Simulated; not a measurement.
# Formation energies of native defects in SrBr₂

Native defects in SrBr₂ (Pnma): a Br vacancy (V_Br(1)); a Br interstitial (Br_i), placed in a void with 9 neighbours; a Br vacancy (V_Br(2)). All were run with PBEsol. Each line is the lowest formation energy of one defect, its slope the charge, its dots the transition levels.

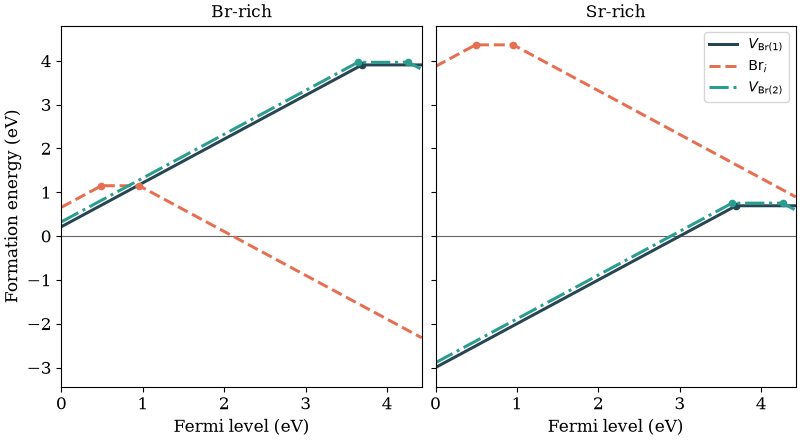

Under Br-rich conditions the cheapest of these three at the valence edge is V_Br(1) (+1, 0.21 eV) and at the conduction edge Br_i (−1, −2.32 eV). The cheapest positive and the cheapest negative defect cost the same with the Fermi level 0.96 eV above the valence edge; with these defects alone it would settle close to there. Under Sr-rich conditions the cheapest of these three at the valence edge is V_Br(1) (+1, −3.00 eV) and at the conduction edge V_Br(2) (−1, 0.59 eV). Antisites weren't run.

| defect | charge states | transition levels above the valence edge (eV) |
| --- | --- | --- |
| V_Br(1) | +1 to −1 | +1/0 at 3.69 |
| Br_i | +1 to −1 | +1/0 at 0.49 and 0/−1 at 0.95 |
| V_Br(2) | +1 to −1 | +1/0 at 3.64 and 0/−1 at 4.26 |

Charged states carry finite-size corrections of up to 0.33 eV. Levels within about 0.2 eV of a band edge can't be told from shallow ones in a cell of 72 atoms. Where a line runs below zero the crystal would take up the defect until the Fermi level has moved. PBEsol gives a gap of 4.42 eV, probably less than the measured one, and it can misplace deep levels by an eV or more. The host's structure is taken as given; whether SrBr₂ has it at room conditions isn't tested. Compounds other than the host aren't considered in these limits.

Values given without a source come from calculations.

Measured cost of this study's runs, whether or not they are used above, on shared hosts:

| run | level | formula | atoms | charge | k-mesh | cutoff | hardware | runs | wall time |
| --- | --- | --- | --- | --- | --- | --- | --- | --- | --- |
| relaxation of atoms | PBEsol | Sr24Br47 | 71 | -1 to +1 | 1×1×1 | 420 eV | 4 threads of Arm Neoverse V1 | 2 | 4.5 min each |
| relaxation of atoms | PBEsol, spin-polarised | Sr24Br47 | 71 | -1 to 0 | 1×1×1 | 420 eV | 4 threads of Arm Neoverse V1 | 2 | 7 to 16 min each |
| relaxation of atoms and bands | PBEsol | SrBr2 | 12 | 0 | 1×3×2 | 420 eV | 4 threads of Arm Neoverse V1 | 1 | 1.8 min |
| SCF, from a saved state | PBEsol | Sr24Br47 | 71 | -1 to +1 | 2×2×2 | 420 eV | 4 threads of Arm Neoverse V1 | 2 | 5.9 to 6 min each |
| SCF, from a saved state | PBEsol, spin-polarised | Sr24Br47 | 71 | 0 | 2×2×2 | 420 eV | 4 threads of Arm Neoverse V1 | 3 | 12 to 15 min each |
| SCF and fields at the nuclei, from a saved state | PBEsol, spin-polarised | Sr24Br47 | 71 | -1 to 0 | 2×2×2 | 420 eV | 4 threads of Arm Neoverse V1 | 2 | 11 to 17 min each |
| SCF and bands | PBEsol | SrBr2 | 12 | 0 | 2×6×4 | 420 eV | 4 threads of Arm Neoverse V1 | 1 | 52 s |
| place-levels (post-processing) | PBEsol | Sr24Br47 | 71 | 0 | – | – | 4 threads of Arm Neoverse V1 | 1 | 0.53 s |
| relaxation of atoms | PBEsol | Sr24Br49 | 73 | -1 to +1 | 1×1×1 | 420 eV | 4 threads of Intel Xeon Platinum 8259CL at 2.50GHz (Skylake/Cascade Lake) | 2 | 3.1 to 9.2 min each |
| relaxation of atoms | PBEsol, spin-polarised | Sr24Br49 | 73 | 0 to +1 | 1×1×1 | 420 eV | 4 threads of Intel Xeon Platinum 8259CL at 2.50GHz (Skylake/Cascade Lake) | 2 | 7.9 to 12 min each |
| relaxation of atoms and bands | PBEsol | SrBr2 | 12 | 0 | 1×3×2 | 420 eV | 4 threads of Intel Xeon Platinum 8259CL at 2.50GHz (Skylake/Cascade Lake) | 1 | 78 s |
| SCF, from a saved state | PBEsol | Sr24Br49 | 73 | -1 to +1 | 2×2×2 | 420 eV | 4 threads of Intel Xeon Platinum 8259CL at 2.50GHz (Skylake/Cascade Lake) | 2 | 4.1 to 4.5 min each |
| SCF, from a saved state | PBEsol, spin-polarised | Sr24Br49 | 73 | 0 | 2×2×2 | 420 eV | 4 threads of Intel Xeon Platinum 8259CL at 2.50GHz (Skylake/Cascade Lake) | 3 | 7.9 to 9.8 min each |
| SCF and fields at the nuclei, from a saved state | PBEsol, spin-polarised | Sr24Br49 | 73 | 0 to +1 | 2×2×2 | 420 eV | 4 threads of Intel Xeon Platinum 8259CL at 2.50GHz (Skylake/Cascade Lake) | 2 | 7.1 to 7.5 min each |
| SCF and bands | PBEsol | SrBr2 | 12 | 0 | 2×6×4 | 420 eV | 4 threads of Intel Xeon Platinum 8259CL at 2.50GHz (Skylake/Cascade Lake) | 1 | 37 s |
| place-levels (post-processing) | PBEsol | Sr24Br49 | 73 | 0 | – | – | 4 threads of Intel Xeon Platinum 8259CL at 2.50GHz (Skylake/Cascade Lake) | 1 | 0.72 s |
| relaxation of atoms | PBEsol | Sr24Br47 | 71 | -1 to +1 | 1×1×1 | 420 eV | 4 threads of Arm Neoverse V2 | 2 | 3.6 to 3.7 min each |
| relaxation of atoms | PBEsol, spin-polarised | Sr24Br47 | 71 | 0 | 1×1×1 | 420 eV | 4 threads of Arm Neoverse V2 | 1 | 5.2 min |
| relaxation of atoms and bands | PBEsol | SrBr2 | 12 | 0 | 1×3×2 | 420 eV | 4 threads of Arm Neoverse V2 | 1 | 85 s |
| SCF, from a saved state | PBEsol | Sr24Br47 | 71 | -1 to +1 | 2×2×2 | 420 eV | 4 threads of Arm Neoverse V2 | 2 | 4.2 to 4.3 min each |
| SCF, from a saved state | PBEsol, spin-polarised | Sr24Br47 | 71 | 0 | 2×2×2 | 420 eV | 4 threads of Arm Neoverse V2 | 2 | 15 to 16 min each |
| SCF and fields at the nuclei, from a saved state | PBEsol, spin-polarised | Sr24Br47 | 71 | 0 | 2×2×2 | 420 eV | 4 threads of Arm Neoverse V2 | 1 | 12 min |
| SCF and bands | PBEsol | SrBr2 | 12 | 0 | 2×6×4 | 420 eV | 4 threads of Arm Neoverse V2 | 1 | 40 s |
| place-levels (post-processing) | PBEsol | Sr24Br47 | 71 | 0 | – | – | 4 threads of Arm Neoverse V2 | 1 | 0.3 s |

Each time is that of one step. Some steps read the files of earlier runs, which need not all be listed here.
